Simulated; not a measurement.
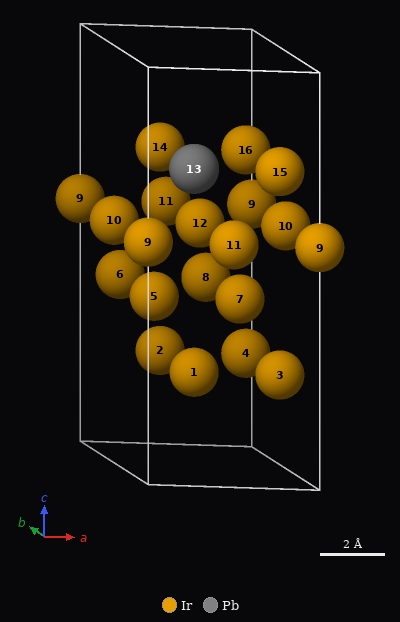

The input geometry (spheres-only view of the cell of the calculation, with the vacuum cut short, seen slightly off an axis; atoms are numbered from 1 in the order of the input). An atom can appear more than once, as a periodic image.

# Geometry relaxation, with input and output: Ir₁₅Pb (part 1 of 3)

- system: Ir₁₅Pb (slab, 16 atoms in the cell)
- method: DFT PBE, scalar-relativistic, plane waves, PAW, no spin polarisation

The structure derives from an entry of the Crystallography Open Database. The input holds or restrains some coordinates. Forces given for the steps count only the free coordinates. It belongs to a series of runs on one base structure; here: Pb in place of Ir, atoms relaxed. Figures and captions count atoms from 1; the log counts them from 0 in places.

## Log
```
Engine: dft, aarch64-unknown-linux-gnu
Pseudopotentials: kind: paw
Pseudopotential: Ir, paw, valence charge 17, recommended cutoff 420 eV (normal), Ir.paw
Pseudopotential: Pb, paw, valence charge 14, recommended cutoff 420 eV (normal), Pb.paw
Functional definition: PBE
  parameter kappa = 0.804
  parameter beta = 0.06672455060314922
  exchange = pbe_x(kappa = kappa, mu = beta*pi^2/3)
  correlation = pbe_c(beta = beta)
Crystal: 16 atoms, lattice volume = 629.368 Å³
Basis set: ecut = 420 eV, 12233 PW (Γ), exchange–correlation on 80×80×360 points (8 copies of the dense FFT grid, shifted against one another)
Bands: 162, of which v1, the nominal top of the filled ones, is band 135 counted from 1 (134 counted from 0)
Symmetry: 6 space group operations
Space group: P3m1 (ITA 156), of the structure as read, at distance tolerance 8.6e-5 Å
k-points: 7 of 36 (time reversal used)
Non-local potential: Ir, projectors of the file, l = 0: 3, l = 1: 2, l = 2: 2, l = 3: 1
Non-local potential: Pb, projectors of the file, l = 0: 2, l = 1: 2, l = 2: 2, l = 3: 2
PAW form: soft (Blöchl's): semilocal exchange-correlation on the pseudo side does not see the compensation charge
PAW one-centre angular grid: Ir, 590 points (default); XC on 64 Gauss nodes
PAW one-centre angular grid: Pb, 590 points (default); XC on 64 Gauss nodes
Initial density: superposition of atomic densities (neutral atoms: chi_scale 0, normalization atom), corrected by the library's trained network
Initial wavefunctions: pseudopotential atomic-orbital guess
Functional: x = pbe(κ = 0.804, μ = 0.2195149727645171), c = pbe(β = 0.06672455060314922)
SCF iter   1: F=—  HF=-190927.901883 eV  |F-HF|=—  |Δ(HF+E_count)|=         —  Δρ=7.80e-3  dr2=2.82e0  ethr=1.77e-3  p=0.072 e·Å  D=2.08e-2 V/Å  ΔV_dip=-0.51 eV  dr2_dipole=6.52e-1  V_vac-E_F(+/−)=4.77/5.29 eV  ⟨swp⟩=7.9  Hψ=5015  notcnv=0  defer=19
efield: sawtooth ramp at fractional position 0.9800 (placed from the atoms, in the widest stretch of the axis that holds none; the zero of the levels goes with the place), width 0.0400; the density the first Hamiltonian is built on has a dipole p = 0.072 e·Å; the dipole correction subtracts the counter field D = 2.08e-2 V/Å, which shifts the + side's vacuum level by -0.51 eV against the − side's; the planar-averaged density in the ramp window peaks in size at 8.0e-6 e/Å³
preconditioner: auto → LDOS  [metal: Δε(μ)=0.027 eV  Ē_g=7.304 eV  σ=0.100 eV  W_gap=0.15  n_scr=126 (ndim 8)  ℏωp=18.1 eV  f_vac=0.579  D(μ)=12.80/eV (n_scr^D=80)  β→1.0]
SCF iter   2: F=—  HF=-190927.874354 eV  |F-HF|=—  |Δ(HF+E_count)|=   2.75e-2  Δρ=4.29e-3  dr2=5.12e-1  ethr=1.05e-3  p=0.059 e·Å  D=1.69e-2 V/Å  ΔV_dip=-0.42 eV  dr2_dipole=4.29e-2  V_vac-E_F(+/−)=5.07/5.49 eV  ⟨swp⟩=1.3  Hψ=1312  notcnv=0  defer=79
SCF iter   3: F=—  HF=-190927.844946 eV  |F-HF|=—  |Δ(HF+E_count)|=   2.94e-2  Δρ=1.16e-3  dr2=2.64e-2  ethr=1.90e-4  p=0.069 e·Å  D=1.98e-2 V/Å  ΔV_dip=-0.49 eV  dr2_dipole=5.91e-4  V_vac-E_F(+/−)=5.03/5.52 eV  ⟨swp⟩=2.0  Hψ=1431  notcnv=0  defer=81
SCF iter   4: F=—  HF=-190927.843804 eV  |F-HF|=—  |Δ(HF+E_count)|=   1.14e-3  Δρ=2.33e-4  dr2=1.95e-3  ethr=9.82e-6  p=0.067 e·Å  D=1.94e-2 V/Å  ΔV_dip=-0.48 eV  dr2_dipole=6.50e-4  V_vac-E_F(+/−)=5.04/5.51 eV  ⟨swp⟩=2.0  Hψ=1520  notcnv=0  defer=71
SCF iter   5: F=—  HF=-190927.843942 eV  |F-HF|=—  |Δ(HF+E_count)|=   1.38e-4  Δρ=6.10e-5  dr2=4.30e-5  ethr=7.26e-7  p=0.068 e·Å  D=1.96e-2 V/Å  ΔV_dip=-0.48 eV  dr2_dipole=7.04e-8  V_vac-E_F(+/−)=5.04/5.52 eV  ⟨swp⟩=2.0  Hψ=1235  notcnv=0  defer=71
SCF iter   6: F=-190927.843963 eV  HF=-190927.843965 eV  |F-HF|=2.21e-6  |Δ(HF+E_count)|=   2.28e-5  Δρ=2.75e-5  dr2=7.51e-6  ethr=1.49e-8  p=0.068 e·Å  D=1.96e-2 V/Å  ΔV_dip=-0.48 eV  dr2_dipole=1.41e-7  V_vac-E_F(+/−)=5.04/5.53 eV  ⟨swp⟩=15.3  Hψ=5994  notcnv=0
SCF 1 converged in 6 iterations: F = -190927.843963 eV  dr2 = 7.51e-6
  greatest PAW one-centre occupation: 1.000 electrons in one spin orbital (limit 2), on the Ir atom at site 9 (counted from 0), in its partial waves of l = 0
relax step   1: F+E_penalty+E_count = -190927.84396257 eV  Δ(F+E_penalty+E_count) = +0.000e0 eV  max|allowed force component| = 4.275e0 eV/Å  Δτ_max = 0.0000 Å  (6 SCF iters, dr2 threshold 4.00e-5 eV, accepted)
Initial density: handed on by an earlier stage of this run
Initial wavefunctions: those handed on with the density
iter 1 solved again at ethr=1.52e-4 eV; its pass at ethr=3.10e-3 eV (dr2=4.10e-1 eV) is discarded
SCF iter   1: F=—  HF=-190928.592638 eV  |F-HF|=—  |Δ(HF+E_count)|=         —  Δρ=4.99e-3  dr2=4.02e-1  ethr=1.52e-4  p=0.068 e·Å  D=1.96e-2 V/Å  ΔV_dip=-0.48 eV  dr2_dipole=8.15e-2  V_vac-E_F(+/−)=5.03/5.51 eV  ⟨swp⟩=2.0  Hψ=4398  notcnv=0  defer=105
efield: sawtooth ramp at fractional position 0.9800 (handed on by an earlier solve), width 0.0400; the density the first Hamiltonian is built on has a dipole p = 0.068 e·Å; the dipole correction subtracts the counter field D = 1.96e-2 V/Å, which shifts the + side's vacuum level by -0.48 eV against the − side's; the planar-averaged density in the ramp window peaks in size at 9.3e-7 e/Å³
preconditioner: auto → LDOS  [metal: Δε(μ)=0.041 eV  Ē_g=7.286 eV  σ=0.100 eV  W_gap=0.23  n_scr=126 (ndim 8)  ℏωp=18.1 eV  f_vac=0.577  D(μ)=13.93/eV (n_scr^D=80)  β→1.0]
SCF iter   2: F=—  HF=-190928.598435 eV  |F-HF|=—  |Δ(HF+E_count)|=   5.80e-3  Δρ=3.23e-3  dr2=1.72e-1  ethr=1.49e-4  p=0.082 e·Å  D=2.36e-2 V/Å  ΔV_dip=-0.58 eV  dr2_dipole=9.60e-3  V_vac-E_F(+/−)=4.93/5.51 eV  ⟨swp⟩=2.3  Hψ=1650  notcnv=0  defer=105
SCF iter   3: F=—  HF=-190928.564327 eV  |F-HF|=—  |Δ(HF+E_count)|=   3.41e-2  Δρ=5.94e-4  dr2=6.68e-3  ethr=6.38e-5  p=0.086 e·Å  D=2.48e-2 V/Å  ΔV_dip=-0.61 eV  dr2_dipole=6.68e-4  V_vac-E_F(+/−)=4.90/5.51 eV  ⟨swp⟩=2.7  Hψ=1738  notcnv=0  defer=105
SCF iter   4: F=—  HF=-190928.564021 eV  |F-HF|=—  |Δ(HF+E_count)|=   3.06e-4  Δρ=2.20e-4  dr2=7.29e-4  ethr=2.48e-6  p=0.086 e·Å  D=2.47e-2 V/Å  ΔV_dip=-0.61 eV  dr2_dipole=1.96e-5  V_vac-E_F(+/−)=4.90/5.51 eV  ⟨swp⟩=2.7  Hψ=2071  notcnv=0  defer=105
SCF iter   5: F=-190928.564005 eV  HF=-190928.564026 eV  |F-HF|=2.10e-5  |Δ(HF+E_count)|=   4.78e-6  Δρ=7.53e-5  dr2=6.23e-5  ethr=3.72e-8  p=0.086 e·Å  D=2.48e-2 V/Å  ΔV_dip=-0.61 eV  dr2_dipole=8.76e-7  V_vac-E_F(+/−)=4.90/5.51 eV  ⟨swp⟩=14.3  Hψ=6482  notcnv=0
SCF 2 converged in 5 iterations: F = -190928.564005 eV  dr2 = 6.23e-5
[... from here on the iterations of each SCF are left out, up to the last one ...]
relax step   2: F+E_penalty+E_count = -190928.56400486 eV  Δ(F+E_penalty+E_count) = -7.200e-1 eV  max|allowed force component| = 2.422e0 eV/Å  Δτ_max = 0.1950 Å  (5 SCF iters, dr2 threshold 1.00e-4 eV, accepted)
efield: sawtooth ramp at fractional position 0.9800 (handed on by an earlier solve), width 0.0400; the density the first Hamiltonian is built on has a dipole p = 0.086 e·Å; the dipole correction subtracts the counter field D = 2.48e-2 V/Å, which shifts the + side's vacuum level by -0.61 eV against the − side's; the planar-averaged density in the ramp window peaks in size at 2.5e-6 e/Å³
preconditioner: auto → LDOS  [metal: Δε(μ)=0.027 eV  Ē_g=7.253 eV  σ=0.100 eV  W_gap=0.15  n_scr=126 (ndim 8)  ℏωp=18.1 eV  f_vac=0.575  D(μ)=14.07/eV (n_scr^D=80)  β→1.0]
SCF 3 converged in 5 iterations: F = -190929.014662 eV  dr2 = 6.22e-5
relax step   3: F+E_penalty+E_count = -190929.01466230 eV  Δ(F+E_penalty+E_count) = -4.507e-1 eV  max|allowed force component| = 1.781e0 eV/Å  Δτ_max = 0.1941 Å  (5 SCF iters, dr2 threshold 1.00e-4 eV, accepted)
efield: sawtooth ramp at fractional position 0.9800 (handed on by an earlier solve), width 0.0400; the density the first Hamiltonian is built on has a dipole p = 0.117 e·Å; the dipole correction subtracts the counter field D = 3.35e-2 V/Å, which shifts the + side's vacuum level by -0.83 eV against the − side's; the planar-averaged density in the ramp window peaks in size at 2.8e-6 e/Å³
preconditioner: auto → LDOS  [metal: Δε(μ)=0.012 eV  Ē_g=7.207 eV  σ=0.100 eV  W_gap=0.07  n_scr=126 (ndim 8)  ℏωp=18.1 eV  f_vac=0.573  D(μ)=13.92/eV (n_scr^D=80)  β→1.0]
SCF 4 converged in 5 iterations: F = -190929.326556 eV  dr2 = 5.92e-5
relax step   4: F+E_penalty+E_count = -190929.32655615 eV  Δ(F+E_penalty+E_count) = -3.119e-1 eV  max|allowed force component| = 1.240e0 eV/Å  Δτ_max = 0.1957 Å  (5 SCF iters, dr2 threshold 1.00e-4 eV, accepted)
efield: sawtooth ramp at fractional position 0.9800 (handed on by an earlier solve), width 0.0400; the density the first Hamiltonian is built on has a dipole p = 0.147 e·Å; the dipole correction subtracts the counter field D = 4.22e-2 V/Å, which shifts the + side's vacuum level by -1.04 eV against the − side's; the planar-averaged density in the ramp window peaks in size at 3.1e-6 e/Å³
preconditioner: auto → LDOS  [metal: Δε(μ)=0.053 eV  Ē_g=7.148 eV  σ=0.100 eV  W_gap=0.27  n_scr=126 (ndim 8)  ℏωp=18.1 eV  f_vac=0.570  D(μ)=14.56/eV (n_scr^D=94)  β→1.0]
SCF 5 converged in 5 iterations: F = -190929.517347 eV  dr2 = 2.50e-5
relax step   5: F+E_penalty+E_count = -190929.51734728 eV  Δ(F+E_penalty+E_count) = -1.908e-1 eV  max|allowed force component| = 7.146e-1 eV/Å  Δτ_max = 0.1950 Å  (5 SCF iters, dr2 threshold 1.00e-4 eV, accepted)
efield: sawtooth ramp at fractional position 0.9800 (handed on by an earlier solve), width 0.0400; the density the first Hamiltonian is built on has a dipole p = 0.171 e·Å; the dipole correction subtracts the counter field D = 4.90e-2 V/Å, which shifts the + side's vacuum level by -1.21 eV against the − side's; the planar-averaged density in the ramp window peaks in size at 3.5e-6 e/Å³
preconditioner: auto → LDOS  [metal: Δε(μ)=0.015 eV  Ē_g=7.074 eV  σ=0.100 eV  W_gap=0.08  n_scr=126 (ndim 8)  ℏωp=18.1 eV  f_vac=0.566  D(μ)=16.55/eV (n_scr^D=94)  β→1.0]
SCF 6 converged in 5 iterations: F = -190929.609687 eV  dr2 = 2.28e-5
relax step   6: F+E_penalty+E_count = -190929.60968702 eV  Δ(F+E_penalty+E_count) = -9.234e-2 eV  max|allowed force component| = 2.519e-1 eV/Å  Δτ_max = 0.1953 Å  (5 SCF iters, dr2 threshold 1.00e-4 eV, accepted)
efield: sawtooth ramp at fractional position 0.9800 (handed on by an earlier solve), width 0.0400; the density the first Hamiltonian is built on has a dipole p = 0.187 e·Å; the dipole correction subtracts the counter field D = 5.38e-2 V/Å, which shifts the + side's vacuum level by -1.33 eV against the − side's; the planar-averaged density in the ramp window peaks in size at 3.0e-6 e/Å³
preconditioner: auto → LDOS  [metal: Δε(μ)=0.004 eV  Ē_g=7.036 eV  σ=0.100 eV  W_gap=0.02  n_scr=126 (ndim 8)  ℏωp=18.1 eV  f_vac=0.563  D(μ)=18.24/eV (n_scr^D=106)  β→1.0]
SCF 7 converged in 6 iterations: F = -190929.620788 eV  dr2 = 9.15e-7
relax step   7: F+E_penalty+E_count = -190929.62078839 eV  Δ(F+E_penalty+E_count) = -1.110e-2 eV  max|allowed force component| = 1.104e-1 eV/Å  Δτ_max = 0.1509 Å  (6 SCF iters, dr2 threshold 7.89e-6 eV, accepted)
SCF iter   1: F=—  HF=-190929.623204 eV  |F-HF|=—  |Δ(HF+E_count)|=         —  Δρ=6.33e-4  dr2=9.71e-3  ethr=2.91e-5  p=0.198 e·Å  D=5.69e-2 V/Å  ΔV_dip=-1.40 eV  dr2_dipole=2.62e-3  V_vac-E_F(+/−)=4.09/5.49 eV  ⟨swp⟩=3.4  Hψ=2321  notcnv=0  defer=95
efield: sawtooth ramp at fractional position 0.9800 (handed on by an earlier solve), width 0.0400; the density the first Hamiltonian is built on has a dipole p = 0.198 e·Å; the dipole correction subtracts the counter field D = 5.69e-2 V/Å, which shifts the + side's vacuum level by -1.40 eV against the − side's; the planar-averaged density in the ramp window peaks in size at 3.0e-6 e/Å³
preconditioner: auto → LDOS  [metal: Δε(μ)=0.010 eV  Ē_g=7.043 eV  σ=0.100 eV  W_gap=0.06  n_scr=126 (ndim 8)  ℏωp=18.1 eV  f_vac=0.564  D(μ)=17.57/eV (n_scr^D=106)  β→1.0]
SCF iter   2: F=—  HF=-190929.622861 eV  |F-HF|=—  |Δ(HF+E_count)|=   3.43e-4  Δρ=2.88e-4  dr2=7.14e-4  ethr=3.61e-6  p=0.196 e·Å  D=5.63e-2 V/Å  ΔV_dip=-1.39 eV  dr2_dipole=5.00e-5  V_vac-E_F(+/−)=4.10/5.49 eV  ⟨swp⟩=2.0  Hψ=1684  notcnv=0  defer=91
SCF iter   3: F=—  HF=-190929.622772 eV  |F-HF|=—  |Δ(HF+E_count)|=   8.91e-5  Δρ=1.66e-4  dr2=3.00e-4  ethr=2.65e-7  p=0.194 e·Å  D=5.59e-2 V/Å  ΔV_dip=-1.38 eV  dr2_dipole=1.54e-6  V_vac-E_F(+/−)=4.11/5.49 eV  ⟨swp⟩=3.4  Hψ=1762  notcnv=0  defer=91
SCF iter   4: F=—  HF=-190929.622724 eV  |F-HF|=—  |Δ(HF+E_count)|=   4.81e-5  Δρ=5.70e-5  dr2=3.53e-5  ethr=1.12e-7  p=0.194 e·Å  D=5.59e-2 V/Å  ΔV_dip=-1.38 eV  dr2_dipole=6.45e-7  V_vac-E_F(+/−)=4.11/5.49 eV  ⟨swp⟩=2.9  Hψ=1545  notcnv=0  defer=91
SCF iter   5: F=—  HF=-190929.623350 eV  |F-HF|=—  |Δ(HF+E_count)|=   6.26e-4  Δρ=1.19e-5  dr2=1.63e-6  ethr=1.31e-8  p=0.195 e·Å  D=5.59e-2 V/Å  ΔV_dip=-1.38 eV  dr2_dipole=1.18e-9  V_vac-E_F(+/−)=4.11/5.49 eV  ⟨swp⟩=3.0  Hψ=1590  notcnv=0  defer=91
SCF iter   6: F=-190929.623350 eV  HF=-190929.623350 eV  |F-HF|=9.92e-8  |Δ(HF+E_count)|=   1.47e-7  Δρ=2.71e-6  dr2=6.12e-8  ethr=3.72e-11  p=0.195 e·Å  D=5.59e-2 V/Å  ΔV_dip=-1.38 eV  dr2_dipole=1.56e-9  V_vac-E_F(+/−)=4.11/5.49 eV  ⟨swp⟩=13.9  Hψ=6412  notcnv=0
SCF 8 converged in 6 iterations: F = -190929.623350 eV  dr2 = 6.12e-8
relax step   8: F+E_penalty+E_count = -190929.62334969 eV  Δ(F+E_penalty+E_count) = -2.561e-3 eV  max|allowed force component| = 4.724e-3 eV/Å  Δτ_max = 0.0424 Å  (6 SCF iters, accepted)
```

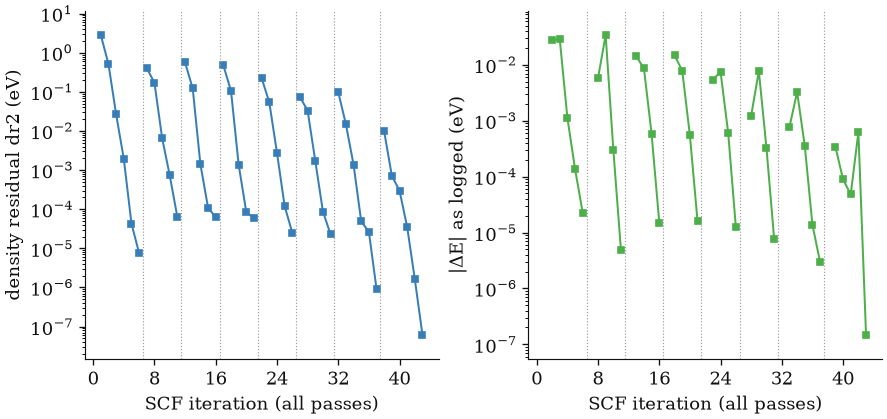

Convergence of the self-consistent field: density residual dr2 and size of the energy change against the SCF iteration. The dotted lines part the SCF passes of the relaxation: geometry steps, rejected trials and re-solves on a re-selected basis. The 8 passes take 5 to 6 iterations each, 43 in all.

Timing: the PBE relaxation behind this (16 atoms in its input) took 3.1 min of wall time on 4 threads of Arm Neoverse V1, with a peak memory of 2.3 GiB. Command: `dft run input.yaml --threads 4 --pin off --max-ram 8847MiB --backend cpu --events-out ev --progress --plain --runs-dir out`. The host was shared with other jobs. The program was a development build.
